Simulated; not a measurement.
# Geometry relaxation, with input and output: MgC24 (part 1 of 3)

- system: MgC24 (slab, 25 atoms in the cell)
- method: DFT PBE, scalar-relativistic, plane waves, PAW, PAW set soft_1, no spin polarisation

The structure derives from an entry of the Crystallography Open Database. The input holds or restrains some coordinates. Forces given for the steps count only the free coordinates.

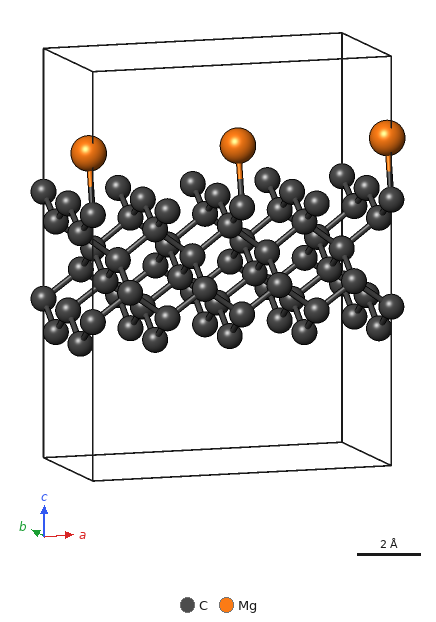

Figure 1. The structure as given in the input (ball-and-stick view of the 2 × 1 repeat of the cell, with the vacuum cut short, seen slightly off an axis). An atom can appear more than once, as a periodic image. Near neighbours in the periodic cell (some may lie outside the picture): C has 2 C at 1.48 to 1.55 Å; C has 4 C at 1.48 to 1.57 Å; C has 2 C at 1.48 Å and 1 Mg at 1.99 Å; Mg has 1 C at 1.99 Å.

**The input**
```yaml
crystal:
  lattice:
    - [5.0509324483, 0.0, 0.0]
    - [0.0, 5.0509324483, 0.0]
    - [0.0, 0.0, 19.875493353]
  atoms:
    - { symbol: C, position: [0.0, 0.25, 0.201252866] }
    - { symbol: C, position: [0.0, 0.75, 0.201252866] }
    - { symbol: C, position: [0.5, 0.25, 0.201252866] }
    - { symbol: C, position: [0.5, 0.75, 0.201252866] }
    - { symbol: C, position: [0.0, 0.0, 0.2461768903] }
    - { symbol: C, position: [0.0, 0.5, 0.2461768903] }
    - { symbol: C, position: [0.5, 0.0, 0.2461768903] }
    - { symbol: C, position: [0.5, 0.5, 0.2461768903] }
    - { symbol: C, position: [0.25, 0.0, 0.2911009146] }
    - { symbol: C, position: [0.25, 0.5, 0.2911009146] }
    - { symbol: C, position: [0.75, 0.0, 0.2911009146] }
    - { symbol: C, position: [0.75, 0.5, 0.2911009146] }
    - { symbol: C, position: [0.25, 0.25, 0.3350346563] }
    - { symbol: C, position: [0.25, 0.75, 0.3350346563] }
    - { symbol: C, position: [0.75, 0.25, 0.3350346563] }
    - { symbol: C, position: [0.75, 0.75, 0.3350346563] }
    - { symbol: C, position: [0.0, 0.25, 0.3821901768] }
    - { symbol: C, position: [0.0, 0.75, 0.3821901768] }
    - { symbol: C, position: [0.5, 0.25, 0.3821901768] }
    - { symbol: C, position: [0.5, 0.75, 0.3821901768] }
    - { symbol: C, position: [0.0, 0.0, 0.4213980103] }
    - { symbol: C, position: [0.0, 0.5, 0.4213980103] }
    - { symbol: C, position: [0.5, 0.0, 0.4213980103] }
    - { symbol: C, position: [0.5, 0.5, 0.4213980103] }
    - { symbol: Mg, position: [0.0, 0.0833333333, 0.5191635718] }
basis:
  ecutwfc: 420
kpoints:
  mp_grid: { grid: [5, 5, 1] }
hamiltonian:
  xc: pbe
  pseudopotentials: { kind: paw, paw: { folder: soft_1 } }
scf:
  occupations: { method: gaussian, width: 0.05 }
output:
  forces: true
  eigenvalues: true
  write_density: true
  write_potential: true
  elf: true
  volumetric_format: npy
relax:
  adjacent_minimum: "off"
  f_tol: 0.025
  max_steps: 16
  constraints:
    - { sites: [0, 1, 2, 3, 4, 5, 6, 7, 8, 9, 10, 11, 12, 13, 14, 15, 16, 17, 18, 19, 20, 21, 22, 23] }
    - { sites: [24], fix: xy }
efield:
  axis: 3
  dipole_correction: true
  ramp_width: 0.04
```

Launch command:
```bash
dft run input.yaml --threads 2 --pin off --max-ram 6144MiB --backend cpu --events-out ev --progress --plain --runs-dir out
```

**What the program printed**
```
Engine: dft, aarch64-unknown-linux-gnu
Pseudopotentials: kind: paw
Pseudopotential: C, paw, valence charge 4, recommended cutoff 420 eV (normal), [file]
Pseudopotential: Mg, paw, valence charge 10, recommended cutoff 420 eV (normal), [file]
Functional definition: PBE
  parameter kappa = 0.804
  parameter beta = 0.06672455060314922
  exchange = pbe_x(kappa = kappa, mu = beta*pi^2/3)
  correlation = pbe_c(beta = beta)
Crystal: 25 atoms, lattice volume = 507.062 Å³
Basis set: ecut = 420 eV, 9935 PW (Γ), exchange–correlation on 72×72×270 points (8 copies of the dense FFT grid, shifted against one another)
Bands: 78, of which v1, the nominal top of the filled ones, is band 53 counted from 1 (52 counted from 0)
Symmetry: 2 space group operations
Space group: Pm (ITA 6), of the structure as read, at distance tolerance 8.0e-5 Å
k-points: 9 of 25 (time reversal used)
Non-local potential: C, projectors of the file, l = 0: 2, l = 1: 2, l = 2: 1
Non-local potential: Mg, projectors of the file, l = 0: 3, l = 1: 2, l = 2: 1
PAW form: soft (Blöchl's): semilocal exchange-correlation on the pseudo side does not see the compensation charge
PAW one-centre angular grid: C, 110 points (default); XC on 64 Gauss nodes
PAW one-centre angular grid: Mg, 110 points (default); XC on 64 Gauss nodes
Initial density: superposition of atomic densities (neutral atoms: chi_scale 0, normalization atom)
Initial wavefunctions: pseudopotential atomic-orbital guess
Functional: x = pbe(κ = 0.804, μ = 0.2195149727645171), c = pbe(β = 0.06672455060314922)
SCF iter   1: F=—  HF=-7927.605347 eV  |F-HF|=—  |Δ(HF+E_count)|=         —  Δρ=7.09e-2  dr2=3.12e1  ethr=3.10e-3  p=-0.000 e·Å  D=-1.18e-6 V/Å  ΔV_dip=0.00 eV  dr2_dipole=4.96e0  V_vac-E_F(+/−)=8.24/8.24 eV  ⟨swp⟩=8.9  Hψ=3984  notcnv=0  defer=74
efield: sawtooth ramp at fractional position 0.8402 (placed from the atoms, in the widest stretch of the axis that holds none; the zero of the levels goes with the place), width 0.0400; the density the first Hamiltonian is built on has a dipole p = -0.000 e·Å; the dipole correction subtracts the counter field D = -1.18e-6 V/Å, which shifts the + side's vacuum level by +0.00 eV against the − side's; the planar-averaged density in the ramp window peaks in size at 2.9e-6 e/Å³
preconditioner: auto → LDOS  [insulator: Δε(μ)=0.117 eV  Ē_g=14.431 eV  σ=0.050 eV  W_gap=0.89  n_scr=84 (ndim 8)  ℏωp=16.3 eV  f_vac=0.551  D(μ)=1.59/eV (n_scr^D=4)  ε∞_Penn≈2.3  β→1.0]
SCF iter   2: F=—  HF=-7978.673767 eV  |F-HF|=—  |Δ(HF+E_count)|=    5.11e1  Δρ=1.06e-1  dr2=2.05e3  ethr=3.10e-3  p=2.245 e·Å  D=8.01e-1 V/Å  ΔV_dip=-15.93 eV  dr2_dipole=2.28e3  V_vac-E_F(+/−)=-6.22/9.71 eV  ⟨swp⟩=23.6  Hψ=8760  notcnv=0  defer=157  recentre
SCF iter   3: F=—  HF=-7924.334943 eV  |F-HF|=—  |Δ(HF+E_count)|=    5.43e1  Δρ=5.41e-2  dr2=2.31e1  ethr=3.10e-3  p=0.045 e·Å  D=1.62e-2 V/Å  ΔV_dip=-0.32 eV  dr2_dipole=5.61e0  V_vac-E_F(+/−)=7.89/8.19 eV  ⟨swp⟩=12.1  Hψ=5490  notcnv=0  defer=168
SCF iter   4: F=—  HF=-7921.653074 eV  |F-HF|=—  |Δ(HF+E_count)|=    2.68e0  Δρ=3.78e-2  dr2=1.38e1  ethr=3.10e-3  p=-0.247 e·Å  D=-8.81e-2 V/Å  ΔV_dip=1.75 eV  dr2_dipole=5.24e0  V_vac-E_F(+/−)=9.73/8.01 eV  ⟨swp⟩=6.2  Hψ=1505  notcnv=0  defer=160
SCF iter   5: F=—  HF=-7919.431315 eV  |F-HF|=—  |Δ(HF+E_count)|=    2.22e0  Δρ=5.18e-3  dr2=2.80e0  ethr=3.10e-3  p=-0.641 e·Å  D=-2.29e-1 V/Å  ΔV_dip=4.55 eV  dr2_dipole=3.43e0  V_vac-E_F(+/−)=12.06/7.62 eV  ⟨swp⟩=6.8  Hψ=1855  notcnv=0  defer=154
SCF iter   6: F=—  HF=-7919.103083 eV  |F-HF|=—  |Δ(HF+E_count)|=   3.28e-1  Δρ=4.15e-3  dr2=2.61e0  ethr=2.64e-3  p=-0.483 e·Å  D=-1.72e-1 V/Å  ΔV_dip=3.43 eV  dr2_dipole=3.04e0  V_vac-E_F(+/−)=10.97/7.65 eV  ⟨swp⟩=2.4  Hψ=736  notcnv=0  defer=153
SCF iter   7: F=—  HF=-7918.492281 eV  |F-HF|=—  |Δ(HF+E_count)|=   6.11e-1  Δρ=2.61e-3  dr2=1.37e0  ethr=2.46e-3  p=-0.199 e·Å  D=-7.09e-2 V/Å  ΔV_dip=1.41 eV  dr2_dipole=1.62e0  V_vac-E_F(+/−)=8.95/7.63 eV  ⟨swp⟩=3.8  Hψ=629  notcnv=0  defer=153
SCF iter   8: F=—  HF=-7918.128596 eV  |F-HF|=—  |Δ(HF+E_count)|=   3.64e-1  Δρ=1.94e-3  dr2=7.53e-1  ethr=1.29e-3  p=0.060 e·Å  D=2.13e-2 V/Å  ΔV_dip=-0.42 eV  dr2_dipole=9.40e-1  V_vac-E_F(+/−)=7.12/7.61 eV  ⟨swp⟩=3.7  Hψ=987  notcnv=0  defer=155
SCF iter   9: F=—  HF=-7917.963506 eV  |F-HF|=—  |Δ(HF+E_count)|=   1.65e-1  Δρ=1.45e-3  dr2=4.31e-1  ethr=7.10e-4  p=0.237 e·Å  D=8.46e-2 V/Å  ΔV_dip=-1.68 eV  dr2_dipole=5.13e-1  V_vac-E_F(+/−)=5.86/7.59 eV  ⟨swp⟩=4.0  Hψ=848  notcnv=0  defer=153
SCF iter  10: F=—  HF=-7917.818492 eV  |F-HF|=—  |Δ(HF+E_count)|=   1.45e-1  Δρ=2.08e-3  dr2=2.70e-1  ethr=4.07e-4  p=0.565 e·Å  D=2.02e-1 V/Å  ΔV_dip=-4.01 eV  dr2_dipole=7.78e-2  V_vac-E_F(+/−)=3.52/7.56 eV  ⟨swp⟩=6.0  Hψ=952  notcnv=0  defer=156
SCF iter  11: F=—  HF=-7917.827890 eV  |F-HF|=—  |Δ(HF+E_count)|=   9.40e-3  Δρ=2.42e-3  dr2=4.94e-1  ethr=2.55e-4  p=0.697 e·Å  D=2.49e-1 V/Å  ΔV_dip=-4.94 eV  dr2_dipole=3.19e-1  V_vac-E_F(+/−)=2.61/7.56 eV  ⟨swp⟩=6.4  Hψ=1064  notcnv=0  defer=154  recentre
SCF iter  12: F=—  HF=-7917.902995 eV  |F-HF|=—  |Δ(HF+E_count)|=   7.51e-2  Δρ=2.99e-3  dr2=7.91e-1  ethr=2.55e-4  p=0.494 e·Å  D=1.76e-1 V/Å  ΔV_dip=-3.51 eV  dr2_dipole=6.16e-1  V_vac-E_F(+/−)=3.96/7.47 eV  ⟨swp⟩=7.0  Hψ=1279  notcnv=0  defer=156
SCF iter  13: F=—  HF=-7917.820472 eV  |F-HF|=—  |Δ(HF+E_count)|=   8.25e-2  Δρ=1.10e-3  dr2=9.70e-2  ethr=2.55e-4  p=0.631 e·Å  D=2.25e-1 V/Å  ΔV_dip=-4.47 eV  dr2_dipole=7.36e-2  V_vac-E_F(+/−)=3.03/7.50 eV  ⟨swp⟩=5.0  Hψ=907  notcnv=0  defer=155
SCF iter  14: F=—  HF=-7917.818137 eV  |F-HF|=—  |Δ(HF+E_count)|=   2.33e-3  Δρ=8.23e-4  dr2=5.57e-2  ethr=9.15e-5  p=0.644 e·Å  D=2.30e-1 V/Å  ΔV_dip=-4.57 eV  dr2_dipole=4.04e-2  V_vac-E_F(+/−)=2.94/7.50 eV  ⟨swp⟩=2.4  Hψ=659  notcnv=0  defer=151
SCF iter  15: F=—  HF=-7917.813716 eV  |F-HF|=—  |Δ(HF+E_count)|=   4.42e-3  Δρ=1.50e-4  dr2=3.04e-4  ethr=5.25e-5  p=0.673 e·Å  D=2.40e-1 V/Å  ΔV_dip=-4.78 eV  dr2_dipole=1.28e-4  V_vac-E_F(+/−)=2.74/7.51 eV  ⟨swp⟩=2.7  Hψ=615  notcnv=0  defer=152
SCF iter  16: F=—  HF=-7917.814481 eV  |F-HF|=—  |Δ(HF+E_count)|=   7.65e-4  Δρ=2.21e-4  dr2=3.23e-3  ethr=2.87e-7  p=0.678 e·Å  D=2.42e-1 V/Å  ΔV_dip=-4.81 eV  dr2_dipole=2.24e-3  V_vac-E_F(+/−)=2.70/7.51 eV  ⟨swp⟩=3.9  Hψ=1450  notcnv=0  defer=151
SCF iter  17: F=—  HF=-7917.814324 eV  |F-HF|=—  |Δ(HF+E_count)|=   1.57e-4  Δρ=9.62e-5  dr2=5.32e-4  ethr=2.87e-7  p=0.672 e·Å  D=2.40e-1 V/Å  ΔV_dip=-4.77 eV  dr2_dipole=3.87e-4  V_vac-E_F(+/−)=2.74/7.51 eV  ⟨swp⟩=3.3  Hψ=1193  notcnv=0  defer=149
SCF iter  18: F=—  HF=-7917.814321 eV  |F-HF|=—  |Δ(HF+E_count)|=   3.17e-6  Δρ=7.98e-5  dr2=4.63e-4  ethr=2.87e-7  p=0.672 e·Å  D=2.40e-1 V/Å  ΔV_dip=-4.77 eV  dr2_dipole=3.40e-4  V_vac-E_F(+/−)=2.74/7.51 eV  ⟨swp⟩=1.0  Hψ=550  notcnv=0  defer=149
SCF iter  19: F=-7917.814275 eV  HF=-7917.814293 eV  |F-HF|=1.77e-5  |Δ(HF+E_count)|=   2.80e-5  Δρ=1.43e-5  dr2=1.13e-5  ethr=1.47e-8  p=0.674 e·Å  D=2.41e-1 V/Å  ΔV_dip=-4.78 eV  dr2_dipole=7.96e-6  V_vac-E_F(+/−)=2.73/7.51 eV  ⟨swp⟩=41.7  Hψ=11169  notcnv=0
SCF 1 converged in 19 iterations: F = -7917.814275 eV  dr2 = 1.13e-5
  greatest PAW one-centre occupation: 1.000 electrons in one spin orbital (limit 2), on the Mg atom at site 24 (counted from 0), in its partial waves of l = 0
relax step   1: F+E_penalty+E_count = -7917.81427524 eV  Δ(F+E_penalty+E_count) = +0.000e0 eV  max|allowed force component| = 2.331e-1 eV/Å  Δτ_max = 0.0000 Å  (19 SCF iters, dr2 threshold 1.56e-5 eV, accepted)
Initial density: handed on by an earlier stage of this run
Initial wavefunctions: those handed on with the density
iter 1 solved again at ethr=1.27e-6 eV; its pass at ethr=3.10e-3 eV (dr2=1.34e-3 eV) is discarded
SCF iter   1: F=—  HF=-7917.816040 eV  |F-HF|=—  |Δ(HF+E_count)|=         —  Δρ=3.42e-4  dr2=1.23e-3  ethr=1.27e-6  p=0.674 e·Å  D=2.41e-1 V/Å  ΔV_dip=-4.78 eV  dr2_dipole=6.02e-6  V_vac-E_F(+/−)=2.73/7.51 eV  ⟨swp⟩=2.4  Hψ=1868  notcnv=0  defer=130
efield: sawtooth ramp at fractional position 0.8402 (handed on by an earlier solve), width 0.0400; the density the first Hamiltonian is built on has a dipole p = 0.674 e·Å; the dipole correction subtracts the counter field D = 2.41e-1 V/Å, which shifts the + side's vacuum level by -4.78 eV against the − side's; the planar-averaged density in the ramp window peaks in size at 8.2e-6 e/Å³
preconditioner: auto → LDOS  [metal: Δε(μ)=0.009 eV  Ē_g=12.939 eV  σ=0.050 eV  W_gap=0.10  n_scr=84 (ndim 8)  ℏωp=16.3 eV  f_vac=0.558  D(μ)=7.65/eV (n_scr^D=38)  β→1.0]
SCF iter   2: F=—  HF=-7917.816256 eV  |F-HF|=—  |Δ(HF+E_count)|=   2.16e-4  Δρ=2.16e-4  dr2=2.68e-3  ethr=1.16e-6  p=0.679 e·Å  D=2.42e-1 V/Å  ΔV_dip=-4.82 eV  dr2_dipole=1.59e-3  V_vac-E_F(+/−)=2.70/7.51 eV  ⟨swp⟩=2.0  Hψ=701  notcnv=0  defer=130
SCF iter   3: F=—  HF=-7917.816103 eV  |F-HF|=—  |Δ(HF+E_count)|=   1.53e-4  Δρ=9.43e-5  dr2=9.41e-5  ethr=1.16e-6  p=0.675 e·Å  D=2.41e-1 V/Å  ΔV_dip=-4.79 eV  dr2_dipole=4.35e-8  V_vac-E_F(+/−)=2.72/7.51 eV  ⟨swp⟩=2.1  Hψ=733  notcnv=0  defer=130
SCF iter   4: F=—  HF=-7917.816096 eV  |F-HF|=—  |Δ(HF+E_count)|=   6.76e-6  Δρ=3.73e-5  dr2=1.32e-5  ethr=8.88e-8  p=0.676 e·Å  D=2.41e-1 V/Å  ΔV_dip=-4.79 eV  dr2_dipole=1.39e-6  V_vac-E_F(+/−)=2.72/7.51 eV  ⟨swp⟩=2.6  Hψ=992  notcnv=0  defer=130
SCF iter   5: F=-7917.816094 eV  HF=-7917.816096 eV  |F-HF|=1.84e-6  |Δ(HF+E_count)|=   7.37e-7  Δρ=1.59e-5  dr2=2.42e-6  ethr=3.20e-9  p=0.676 e·Å  D=2.41e-1 V/Å  ΔV_dip=-4.79 eV  dr2_dipole=2.15e-7  V_vac-E_F(+/−)=2.72/7.51 eV  ⟨swp⟩=23.3  Hψ=7895  notcnv=0
SCF 2 converged in 5 iterations: F = -7917.816094 eV  dr2 = 2.42e-6
  Residual-converged pass: ⟨swp⟩=1.0  Hψ=738  notcnv=0  max |occ|·‖R‖ = 7.0e-9 eV (tolerance 1.0e-8 eV)  dr2=2.42e-6  dr2_onsite=3.25e-8  max |Δocc| = 1.7e-10
relax step   2: F+E_penalty+E_count = -7917.81609391 eV  Δ(F+E_penalty+E_count) = -1.819e-3 eV  max|allowed force component| = 9.399e-2 eV/Å  Δτ_max = 0.0110 Å  (5 SCF iters, dr2 threshold 3.39e-6 eV, accepted)
SCF iter   1: F=—  HF=-7917.816126 eV  |F-HF|=—  |Δ(HF+E_count)|=         —  Δρ=2.39e-4  dr2=5.99e-4  ethr=5.08e-6  p=0.676 e·Å  D=2.41e-1 V/Å  ΔV_dip=-4.79 eV  dr2_dipole=2.32e-7  V_vac-E_F(+/−)=2.72/7.52 eV  ⟨swp⟩=2.8  Hψ=1101  notcnv=0  defer=115
efield: sawtooth ramp at fractional position 0.8402 (handed on by an earlier solve), width 0.0400; the density the first Hamiltonian is built on has a dipole p = 0.676 e·Å; the dipole correction subtracts the counter field D = 2.41e-1 V/Å, which shifts the + side's vacuum level by -4.79 eV against the − side's; the planar-averaged density in the ramp window peaks in size at 8.2e-6 e/Å³
preconditioner: auto → LDOS  [metal: Δε(μ)=0.009 eV  Ē_g=12.938 eV  σ=0.050 eV  W_gap=0.10  n_scr=84 (ndim 8)  ℏωp=16.3 eV  f_vac=0.558  D(μ)=7.64/eV (n_scr^D=38)  β→1.0]
SCF iter   2: F=—  HF=-7917.816121 eV  |F-HF|=—  |Δ(HF+E_count)|=   4.94e-6  Δρ=1.41e-4  dr2=1.06e-3  ethr=5.65e-7  p=0.679 e·Å  D=2.42e-1 V/Å  ΔV_dip=-4.82 eV  dr2_dipole=6.22e-4  V_vac-E_F(+/−)=2.70/7.52 eV  ⟨swp⟩=2.1  Hψ=1018  notcnv=0  defer=118  recentre
SCF iter   3: F=—  HF=-7917.816060 eV  |F-HF|=—  |Δ(HF+E_count)|=   6.07e-5  Δρ=8.17e-5  dr2=7.37e-5  ethr=5.65e-7  p=0.677 e·Å  D=2.41e-1 V/Å  ΔV_dip=-4.80 eV  dr2_dipole=1.76e-6  V_vac-E_F(+/−)=2.72/7.51 eV  ⟨swp⟩=2.0  Hψ=620  notcnv=0  defer=118
SCF iter   4: F=—  HF=-7917.816429 eV  |F-HF|=—  |Δ(HF+E_count)|=   3.69e-4  Δρ=2.55e-5  dr2=5.17e-6  ethr=6.95e-8  p=0.677 e·Å  D=2.42e-1 V/Å  ΔV_dip=-4.80 eV  dr2_dipole=2.35e-7  V_vac-E_F(+/−)=2.71/7.51 eV  ⟨swp⟩=2.6  Hψ=936  notcnv=0  defer=118
SCF iter   5: F=—  HF=-7917.816430 eV  |F-HF|=—  |Δ(HF+E_count)|=   4.37e-7  Δρ=1.39e-5  dr2=1.51e-6  ethr=4.88e-9  p=0.677 e·Å  D=2.42e-1 V/Å  ΔV_dip=-4.80 eV  dr2_dipole=9.61e-8  V_vac-E_F(+/−)=2.71/7.51 eV  ⟨swp⟩=2.0  Hψ=987  notcnv=0  defer=118
SCF iter   6: F=—  HF=-7917.816430 eV  |F-HF|=—  |Δ(HF+E_count)|=   1.12e-7  Δρ=3.84e-6  dr2=3.06e-7  ethr=1.42e-9  p=0.677 e·Å  D=2.42e-1 V/Å  ΔV_dip=-4.80 eV  dr2_dipole=1.50e-7  V_vac-E_F(+/−)=2.71/7.51 eV  ⟨swp⟩=2.0  Hψ=973  notcnv=0  defer=118
SCF iter   7: F=-7917.816430 eV  HF=-7917.816430 eV  |F-HF|=4.56e-8  |Δ(HF+E_count)|=   4.20e-8  Δρ=1.43e-6  dr2=4.23e-8  ethr=9.43e-11  p=0.677 e·Å  D=2.42e-1 V/Å  ΔV_dip=-4.80 eV  dr2_dipole=1.89e-8  V_vac-E_F(+/−)=2.71/7.51 eV  ⟨swp⟩=21.1  Hψ=6681  notcnv=0
SCF 3 converged in 7 iterations: F = -7917.816430 eV  dr2 = 4.23e-8
relax step   3: F+E_penalty+E_count = -7917.81642958 eV  Δ(F+E_penalty+E_count) = -3.357e-4 eV  max|allowed force component| = 2.347e-3 eV/Å  Δτ_max = 0.0073 Å  (7 SCF iters, accepted)
```

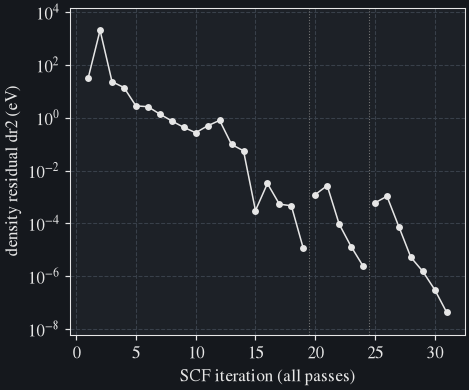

Figure 2. Convergence of the self-consistent field: density residual dr2 against the SCF iteration. The dotted lines part the SCF passes of the relaxation: geometry steps, rejected trials and re-solves on a re-selected basis. The passes take 19, 5 and 7 iterations.

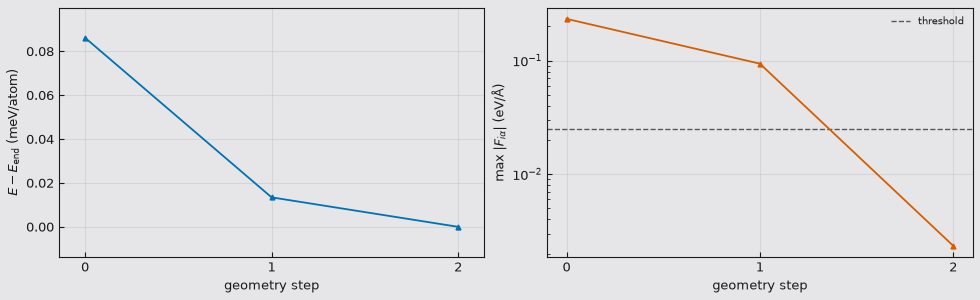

Figure 3. Progress of the restrained relaxation, step by step (the first geometry is step 0 here and step 1 in the log).

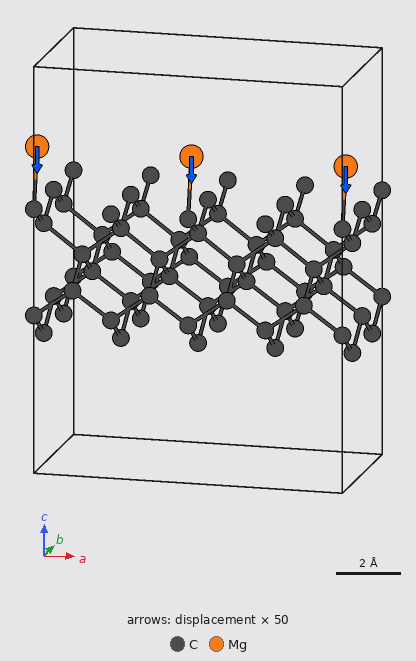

Figure 4. The starting structure with the displacements as blue arrows, magnified 50 times (ball-and-stick view of the 2 × 1 repeat of the cell, with the vacuum cut short, seen slightly off an axis). After 2 geometry steps the energy has fallen by 0.1 meV per atom. Largest force component: 0.23 eV/Å at the start, 0.0023 eV/Å at the end. Mg25 moves most: 0.018 Å. C stays in place. The cell doesn't change. Among the contacts that change: C21–Mg25 1.988 → 1.970 Å. (Atoms are counted from 1 in the order of the input.)

Timing: the PBE relaxation behind this (25 atoms in its input) took 2.7 min of wall time on 2 threads of Arm Neoverse N1, with a peak memory of 0.88 GiB. The host was shared, and the program was a development build.
